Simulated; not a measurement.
# MgO (Fm-3m): V_Mg, q = +1, part 2 of 2

One charge state (+1) of a vacancy in MgO (Fm-3m), run in a cell of 54 host atoms with 1 Mg taken out.

Plane-wave PAW DFT, r2SCAN; relaxation and single points of a defect supercell at fixed charge in a uniform background.

So far: Set-up; Relaxing the atoms, r2SCAN.

## Step 2: Relaxing the atoms, r2SCAN (continued)

Level of this step: plane-wave PAW DFT, r2SCAN; relaxation of all atoms of a defect supercell at fixed charge in a uniform background; PAW set soft_1.

Step by step:

| step | energy less that of the first step (eV) | largest force component (eV/Å) |
| --- | --- | --- |
| 1 | 0.0000 | 1.3428 |
| 2 | -0.8874 | 0.8615 |
| 3 | -1.3538 | 0.2787 |
| 4 | -1.3806 | 0.0744 |
| 5 | -1.3848 | 0.0356 |
| 6 | -1.3735 | 0.1732 |
| 7 | -1.3860 | 0.0268 |
| 8 | -1.3864 | 0.0210 |
| 9 | -1.3867 | 0.0225 |
| 10 | -1.3872 | 0.0172 |

Relaxation step 6 was tried and not accepted.

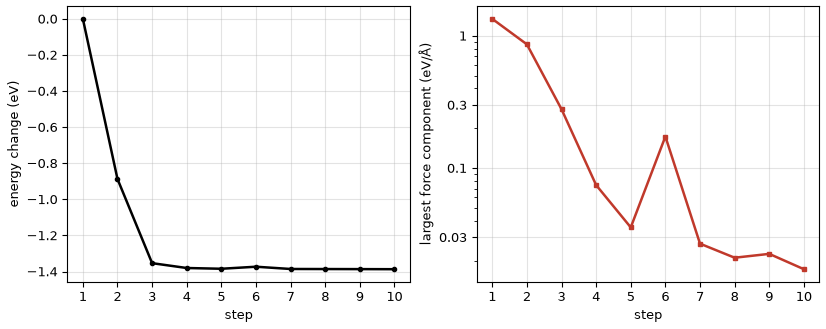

Energy and largest force along the relaxation.

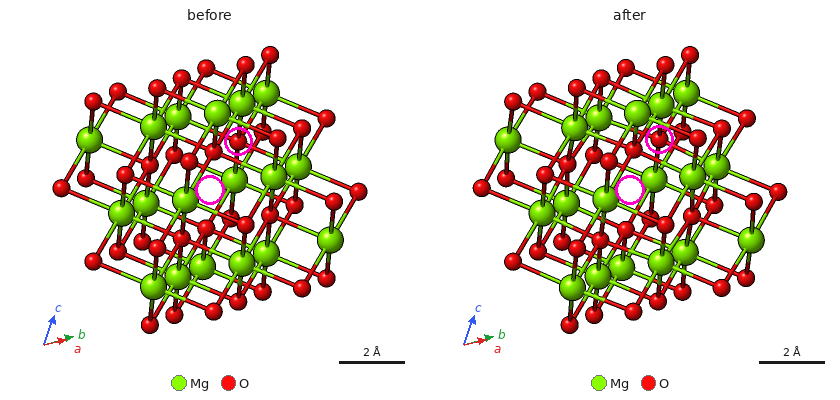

Before and after: the atoms that start within 5 Å of the centre. O34, which moves most, is ringed if it is among them. A ring with no atom in it marks the empty centre.

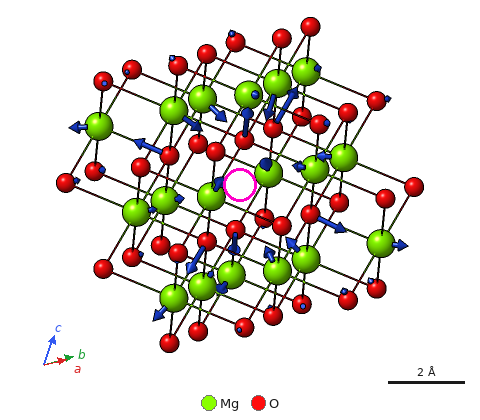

Displacements in the relaxation from the typed sites near the centre, exaggerated, the mean shift taken out; the longest in the cell stands for 0.11 Å. A ring marks the centre wherever it is empty.

The atoms that moved most (Å, from the sites as typed, ahead of the random displacement, the mean shift of all atoms taken out):

| atom | dx | dy | dz | length |
| --- | --- | --- | --- | --- |
| O34 | 0.106 | 0.003 | 0.001 | 0.106 |
| O46 | 0.003 | 0.103 | 0.000 | 0.103 |
| O32 | 0.004 | -0.088 | -0.001 | 0.088 |
| O44 | -0.086 | 0.004 | 0.000 | 0.086 |
| O50 | -0.003 | -0.003 | 0.073 | 0.073 |
| O28 | 0.001 | 0.001 | -0.072 | 0.072 |
| Mg52 | -0.043 | -0.045 | 0.004 | 0.062 |
| Mg35 | -0.022 | 0.001 | 0.051 | 0.056 |

The largest force component ends at 0.0172 eV/Å, within the tolerance of 0.02 eV/Å. The energy fell by 1.39 eV, counted from the randomly displaced start.

The atoms nearest to the centre after the run:

| atom | distance (Å) |
| --- | --- |
| O28 | 2.145 |
| O50 | 2.145 |
| O44 | 2.154 |
| O32 | 2.161 |
| O46 | 2.174 |
| O34 | 2.183 |
| Mg52 | 2.871 |
| Mg47 | 2.878 |
| Mg9 | 2.881 |
| Mg35 | 2.882 |
| Mg13 | 2.883 |
| Mg37 | 2.886 |
| Mg21 | 2.886 |
| Mg39 | 2.897 |
| Mg15 | 2.899 |
| Mg45 | 2.908 |

## Step 3: Single point

The relaxed structure is kept and the sampling changed to a 2×2×2 shifted mesh. This run also reports how far each state near the gap is spread, and the spin density at the nuclei.

The sampling is now a 2×2×2 shifted mesh.

The input, qp1_M1.point/input.yaml:

```yaml
crystal:
  checkpoint: "../qp1_M1.relax.run"
  host: checkpoint
total_charge: 1
basis:
  ecutwfc: 500
  xc_grid: 2
hamiltonian:
  xc: r2scan
  pseudopotentials: { kind: paw, paw: { folder: soft_1 } }
kpoints:
  mp_grid: { grid: [2, 2, 2], shift: [0.5, 0.5, 0.5] }
magnetization:
  spin_polarized: true
  initial_magnetization: 1
  spin_locking: { lock_magnetization: hard }
scf:
  occupations: { method: fermi_dirac, width: 0.01 }
  max_iter: 100
output:
  forces: true
  eigenvalues: true
  charged_corrections:
    epsilon: 3.24
    static_epsilon: 10.37
    defect_position: [0.666667, 0.666667, 0.333333]
  eigenstates: { localisation: true }
  populations: true
  efg: {}
  band_densities: [{ bands: [v1, v1] }, { bands: [c1, c1] }]
  write_density: true
  write_potential: true
  volumetric_format: npy
  elf: true
checkpoint:
  read: "../qp1_M1.relax.run"
  write: "../qp1_M1.point.run"
  compress: false
  write_wavefunctions: false
  write_every: 100000
```

On the command line:

```console
$ dft run input.yaml --threads 4 --pin off --max-ram 7536MiB --backend cpu --events-out ev --progress --plain --runs-dir out
```

Numbers of over 12 decimals in the logs are rounded to 6 here.

The program printed:

```text
[...]
crystal.checkpoint: the structure is that of <dir>, a `relax` run, at its step 10: its result, under r2scan at a charge of 1 e; 53 atoms read, 0 with a starting moment; crystal.structure_sha256 for this input is
[...]
Crystal: 53 atoms, lattice volume = 480.489 Å³
Basis set: ecut = 500 eV, 12051 PW (Γ), exchange–correlation on 144×144×144 points (8 copies of the dense FFT grid, shifted against one another)
Bands: 264, of which v1, the nominal top of the filled ones, is band 211 counted from 1 (210 counted from 0)
Symmetry: 1 space group operations
[...]
k-points: 4 of 8 (time reversal used)
[...]
Stability of the state it starts from, as read at its close in the collinear treatment: not read, because the mixer in use, unlike msr1, does not test its closes by its own steps (another_mixer); its run was given moments
Starting moments: Σ|m| = 1 μB on 53 of 53 sites; this step starts from the density that it was given
[...]
SCF iter   1: F=—  HF=-65526.274062 eV  |F-HF|=—  |Δ(HF+E_count)|=         —  Δρ=7.96e-3 (↑5.31e-3 ↓7.96e-3)  dr2=8.77e-1  dr2_τ=9.27e-3  dr2_m=5.25e-2  M=1.000 μB ∫|m|=2.387 μB  β_m=1.20  ethr=2.10e-4  ⟨swp⟩=4.4  Hψ=11420  notcnv=0
[...]
spin=Collinear: Kerker preconditioning applied to the charge; magnetization (m = ρ↑ − ρ↓) channel mixes plain (no charge-response kernel on spin).
SCF iter   2: F=—  HF=-65526.226654 eV  |F-HF|=—  |Δ(HF+E_count)|=   4.74e-2  Δρ=3.06e-3 (↑2.89e-3 ↓3.06e-3)  dr2=1.45e-1  dr2_τ=4.03e-3  dr2_m=8.99e-3  M=1.000 μB ∫|m|=2.300 μB  β_m=1.20  ethr=2.08e-4  ⟨swp⟩=2.4  Hψ=2872  notcnv=0  κ⁻¹=1.0e0(r=1)
[...]
SCF iter  19: F=-65526.244565 eV  HF=-65526.244565 eV  |F-HF|=1.27e-8  |Δ(HF+E_count)|=   5.40e-8  Δρ=1.26e-6 (↑1.02e-6 ↓1.26e-6)  dr2=1.13e-8  dr2_τ=2.06e-10  dr2_m=1.11e-9  M=1.000 μB ∫|m|=2.477 μB  ethr=1.16e-11  ⟨swp⟩=7.6  Hψ=10888  notcnv=0
SCF 1 converged in 19 iterations: F = -65526.244565 eV  dr2 = 1.13e-8
[...]
this state was not tested for a lower state beside it, because the mixer in use, unlike msr1, does not test its closes by its own steps (another_mixer; see scf.mixing.algorithm and scf.lower_state_search)
SCF converged after 19 iterations
Magnetization: 1.0000 μB (211.0000 up, 210.0000 down)
Absolute magnetization: 2.4954 μB (∫|ρ↑−ρ↓|, with the PAW one-centre terms)
[...]
Per-site moments (μB) at R_I (Å): [(-0.00087753, 0.839381), (0.086831, 0.855290), (-0.000316519, 0.851796), [... 50 left out ...]
Free energy (F): -65526.244565 eV
[...]
Internal energy: -65526.243293 eV  (E = F + TS)
E sigma→0 (E₀):  -65526.243929 eV
Entropy (-TS):   -0.001272 eV (-0.024 meV/atom)
Fermi energy:    7.714134 (↑ 7.717236, ↓ 7.672338) eV
[...]
--- Forces (eV/Å), atoms counted from 1 ---
  atom   1  Mg    -0.02272741    -0.04634837    -0.12034386
  atom   2  O      0.02021251     0.02616629    -0.05878966
  [... 6 atoms left out ...]
  atom   9  Mg    -0.18789527    -0.13470945     0.04301289
  [... 18 atoms left out ...]
  atom  28  O     -0.03640450    -0.04062130     0.01129135
  [... 3 atoms left out ...]
  atom  32  O     -0.04224530     0.05037316    -0.03404569
  [... 1 atom left out ...]
  atom  34  O     -0.10430389    -0.00839288     0.03734074
  atom  35  Mg    -0.04700532     0.01094527    -0.21774773
  [... 8 atoms left out ...]
  atom  44  O      0.03385038    -0.04642811    -0.04388491
  [... 1 atom left out ...]
  atom  46  O     -0.00804608    -0.07962449     0.05026064
  atom  47  Mg     0.00715896    -0.03043221    -0.18516487
  [... 2 atoms left out ...]
  atom  50  O      0.04382636     0.04381058     0.08170761
  [... 1 atom left out ...]
  atom  52  Mg     0.04941265     0.07389963    -0.04488138
  [... 1 atom left out ...]
  max |Σ_I F_I| component: 1.78e-2 eV/Å
--- PAW observables at the nuclei: V_zz in 10²¹ V/m², potentials from the cell's mean, atoms counted from 1 ---
  [... 16 lines on atoms farther from the defect left out ...]
  atom   9  Mg V_zz =    +0.220740   η = 0.5348   by run symmetry: allowed
            electrostatic potential = -1106.034359 V   contact ρ = 7811.602207 e/Å³   contact ρ_s (e/Å³): all electrons -0.036833, valence -0.035715
  [... 36 lines on atoms farther from the defect left out ...]
  atom  28  O  V_zz =    +7.970051   η = 0.0132   by run symmetry: allowed
[...]
atom  32  O  V_zz =    +6.875870   η = 0.0707   by run symmetry: allowed
[...]
atom  34  O  V_zz =    +1.766671   η = 0.5942   by run symmetry: allowed
[...]
atom  35  Mg V_zz =    +0.300622   η = 0.1454   by run symmetry: allowed
[...]
atom  44  O  V_zz =    +7.076382   η = 0.0649   by run symmetry: allowed
[...]
atom  46  O  V_zz =    +1.864147   η = 0.6152   by run symmetry: allowed
[...]
atom  47  Mg V_zz =    +0.285466   η = 0.2409   by run symmetry: allowed
[...]
atom  50  O  V_zz =    +6.596180   η = 0.0773   by run symmetry: allowed
[...]
atom  52  Mg V_zz =    -0.289022   η = 0.4413   by run symmetry: allowed
[...]
--- Charged-cell corrections in eV (Makov–Payne, q = +1.000 e, ε = 3.240 of the electrons, 10.370 with the ions) ---
[...]
E_corr1          = +0.819449  (monopole, q²α_M/2εL)
  F Makov-Payne    = n/a  (the rows are of the electrons' constant alone; dft place-levels tells what screens the charge)
[...]
--- Band table (eV; the first three rows and the last of 8) ---
[...]
[... further k-points left out ...]
--- Löwdin populations: 53 sites ---
  site symbol       q [e]    m [muB]
     0     Mg      8.4261     0.0039
     1      O      7.3608     0.0945
  [... 6 atoms left out ...]
     8     Mg      8.4186    -0.0023
  [... 18 atoms left out ...]
    27      O      7.1942     0.3698
  [... 3 atoms left out ...]
    31      O      7.2185     0.3203
  [... 1 atom left out ...]
    33      O      7.3081    -0.0362
    34     Mg      8.4183    -0.0022
  [... 8 atoms left out ...]
    43      O      7.2133     0.3280
  [... 1 atom left out ...]
    45      O      7.3032    -0.0333
    46     Mg      8.4182    -0.0022
  [... 2 atoms left out ...]
    49      O      7.2198    -0.2728
  [... 1 atom left out ...]
    51     Mg      8.4194    -0.0001
  [... 1 atom left out ...]
  spilling = 0.007913 (of n_electrons = 421.000000)
--- Band densities, each state counted as filled ---
  window                                       electrons  max residual (eV)  cut levels
  bands: [v1, v1]                    1.000000 + 1.000000             7.3e-5           0
  bands: [c1, c1]                    1.000000 + 1.000000             2.2e-4           0
```

Run time: 3.2 min. Hardware: 4 threads of Arm Neoverse V2, shared host; peak memory 3.6 GiB; 12 min of CPU time.

Reading the cycles: dr2 is the Hartree energy of the density residual (eV), the measure of convergence; HF is the Harris–Foulkes estimate of the energy, which meets the free energy F at convergence.

Under r2SCAN at a 2×2×2 shifted mesh the largest force component on this structure is 0.22 eV/Å, so it isn't at rest in these settings.

From eigenstates.tsv, first k-point; energies on the run's zero. The participation number counts the atoms that a state is spread over, of 53; bands count from 0.

| spin | band | energy (eV) | occupation | participation | largest share on | share |
| --- | --- | --- | --- | --- | --- | --- |
| down | 204 | 7.248 | 1.00 | 20.7 | O46 | 0.08 |
| down | 205 | 7.359 | 1.00 | 25.1 | O2 | 0.08 |
| down | 206 | 7.360 | 1.00 | 27.4 | O26 | 0.05 |
| down | 207 | 7.460 | 1.00 | 22.4 | O32 | 0.09 |
| down | 208 | 7.582 | 1.00 | 20.6 | O28 | 0.13 |
| down | 209 | 7.642 | 0.95 | 16.4 | O46 | 0.14 |
| down | 210 | 7.934 | 0.00 | 7.0 | O32 | 0.29 |
| down | 211 | 7.942 | 0.00 | 6.8 | O28 | 0.31 |
| down | 212 | 14.564 | 0.00 | 52.7 | O6 | 0.02 |
| down | 213 | 16.466 | 0.00 | 52.0 | O51 | 0.02 |
| down | 214 | 17.129 | 0.00 | 47.7 | O6 | 0.04 |
| up | 204 | 7.196 | 1.00 | 18.4 | O4 | 0.11 |
| up | 205 | 7.287 | 1.00 | 30.5 | O46 | 0.05 |
| up | 206 | 7.303 | 1.00 | 22.3 | O20 | 0.09 |
| up | 207 | 7.323 | 1.00 | 24.9 | O30 | 0.08 |
| up | 208 | 7.461 | 1.00 | 18.5 | O34 | 0.12 |
| up | 209 | 7.501 | 1.00 | 20.5 | O50 | 0.14 |
| up | 210 | 7.769 | 0.01 | 14.1 | O34 | 0.15 |
| up | 211 | 7.878 | 0.00 | 7.2 | O50 | 0.32 |
| up | 212 | 14.537 | 0.00 | 52.7 | O6 | 0.02 |
| up | 213 | 16.432 | 0.00 | 52.1 | O51 | 0.02 |
| up | 214 | 17.115 | 0.00 | 48.1 | O6 | 0.04 |

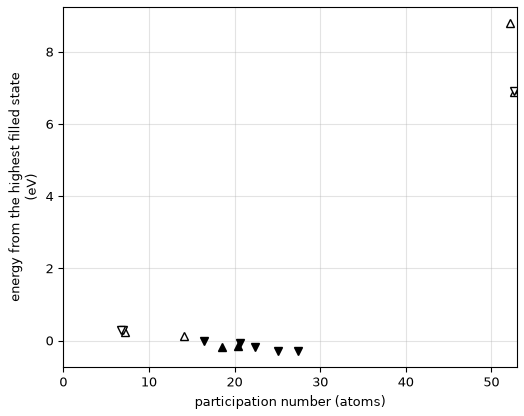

States next to the filling edge at the first k-point: energy against spread. Filled marks are occupied, open marks empty; triangles up and down are the spins.

Valence electrons by atom (Löwdin), nearest atoms first, with the excess over far atoms of the same element, which can also hold differences between inequivalent host sites (the log counts sites from 0):

| atom | distance from the centre (Å) | electrons | excess |
| --- | --- | --- | --- |
| O28 | 2.14 | 7.194 | -0.188 |
| O50 | 2.14 | 7.220 | -0.162 |
| O44 | 2.15 | 7.213 | -0.169 |
| O32 | 2.16 | 7.219 | -0.164 |
| O46 | 2.17 | 7.303 | -0.079 |
| O34 | 2.18 | 7.308 | -0.074 |
| Mg52 | 2.87 | 8.419 | -0.007 |
| Mg47 | 2.88 | 8.418 | -0.008 |

The largest moments in the atoms' spheres: O28 0.33, O44 0.29, O32 0.28, O50 -0.24, O12 0.09, O24 0.09 μB.

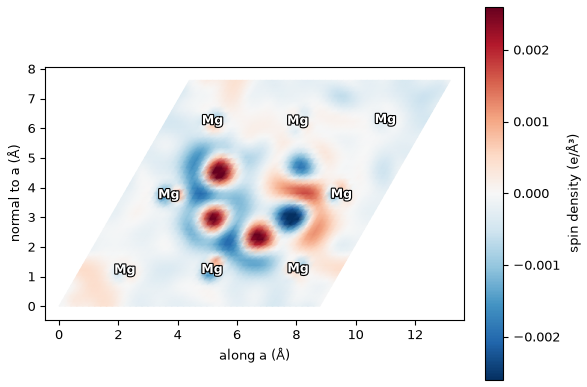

Spin density in the ac plane at fractional y = 0.667, through the centre, with atoms of Mg within 0.45 Å of it.

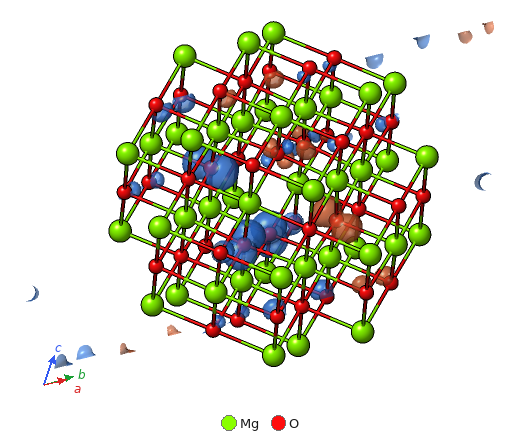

Surfaces of spin density = ±0.07 e/Å³, which hold about 50 % of the integral of its size. The two colours are the two signs. Atoms within 5.5 Å of the centre are drawn.

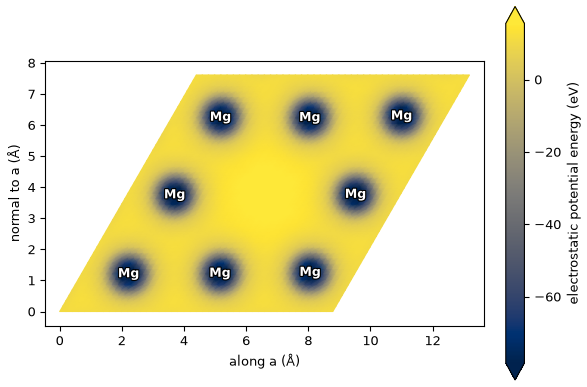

Electrostatic potential energy in the ac plane at fractional y = 0.667, through the centre, with atoms of Mg within 0.45 Å of it. With pseudopotentials it is smooth inside the atoms' cores, unlike the true potential.

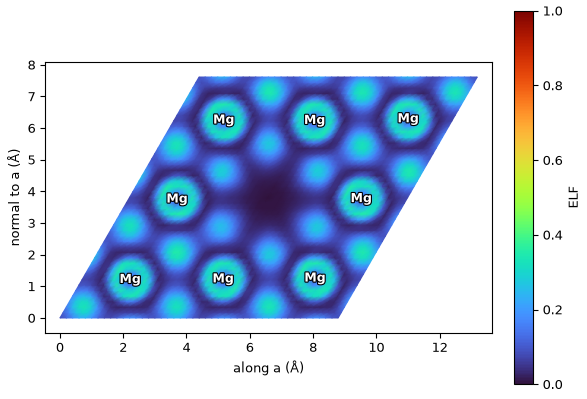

ELF in the ac plane at fractional y = 0.667, through the centre, with atoms of Mg within 0.45 Å of it. It is the smooth field of the valence electrons, not physical close to the nuclei.

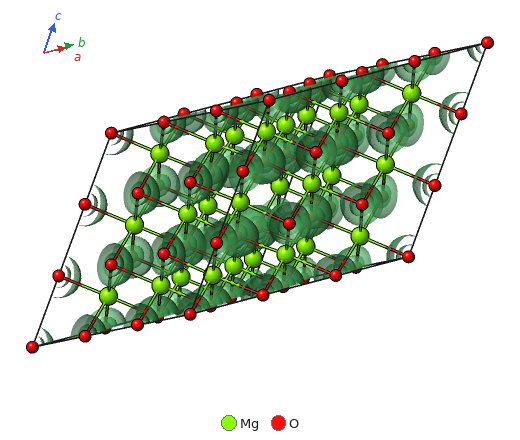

Surface of ELF = 0.77. Bonds to atoms that aren't drawn are left out.

From the caveats of place-levels on the r2SCAN run of this state at a 2×2×2 shifted mesh, each cut to its opening words:

- charge +1 (1 μB): it parts from the run at its places by a charge that spreads by about 2.1 Å along one vector (1.2 Å or more is wide), by its potential at epsilon 3.24, taken [...]
- charge +1 (1 μB): a band-filling correction moves a carrier to the host's band edge, which changes its energy by -0.108 eV
- charge +1 (1 μB): its alignment with the host at atomic sites is doubtful: the cell is too small to show whether the defect's potential has decayed: take a larger one
- charge +1 (1 μB): the host's ions (past the first shell or, of a walk that freed a part, those that it held) aren't shown at rest: they stand up to 0.063 Å off their sites, 0.81 [...]
- charge +1 (1 μB): flagged: stability check not made

## Step 4: Results

| Quantity | Value |
| --- | --- |
| charge | +1 |
| total moment | 1.00 μB, locked in the input |
| energy gained in the first finished relaxation of this state as set up | 1.39 eV, from the randomly displaced start |
| largest displacement from the ideal sites | 0.11 Å |
| atoms nearest to the centre | O 2.14, O 2.14, O 2.15, O 2.16, O 2.17, O 2.18 Å |
| states at the filling edge | highest filled above lowest empty |
| largest moment in an atom's sphere | 0.33 μB on O28 |

What this shows: At charge +1 the cell relaxes by 1.39 eV from its start (a figure that depends in part on that start) in its first finished relaxation; after the last one (r2SCAN) atoms stand up to 0.11 Å from the ideal sites. place-levels (r2SCAN) holds charge +1 at 1 μB, and puts (+1/0) at -0.11 eV (with band filling) above the valence top, with a gap of 6.15 eV. The energy fell by 1.387 eV from the randomly displaced start; against the sites as typed, O34 ends farthest off, by 0.11 Å, once the mean shift is taken out. Against a neutral run at the same places, place-levels reads the difference in charge as wide (2.09 Å where it is widest against the cell, wide from 1.24 Å); the carrier so read can be that of either run. Under r2SCAN at a 2×2×2 shifted mesh, the highest filled level lies above the lowest empty one, over k-points or spin channels, under a smearing of 0.01 eV. Under r2SCAN at a 2×2×2 shifted mesh, the place-levels run that reads this state adds a band-filling term of -0.11 eV, which it does where it finds carriers beyond a band edge of the host. What this leaves open: the images are only 8.8 Å apart; r2SCAN makes the gap too small and tends to spread out bound carriers; force components of up to 0.22 eV/Å remain in a run at the final settings.

[Logs are printed without paths, hosts, clocks, repeated set-up lines and the standing remarks that a program may print on its own settings, such as how far it seeks lower states.]

[Hosts, paths, dates, database ids (printed as entryN), source tags and the programs' standing remarks are cut or masked in the printed files.]

[A defect's name tells the site on which it was built; relaxed atoms can leave that site.]

[For some hosts the program warned that the k-mesh of the response run may be too coarse for force constants and the static dielectric constant; such warnings are not shown here.]
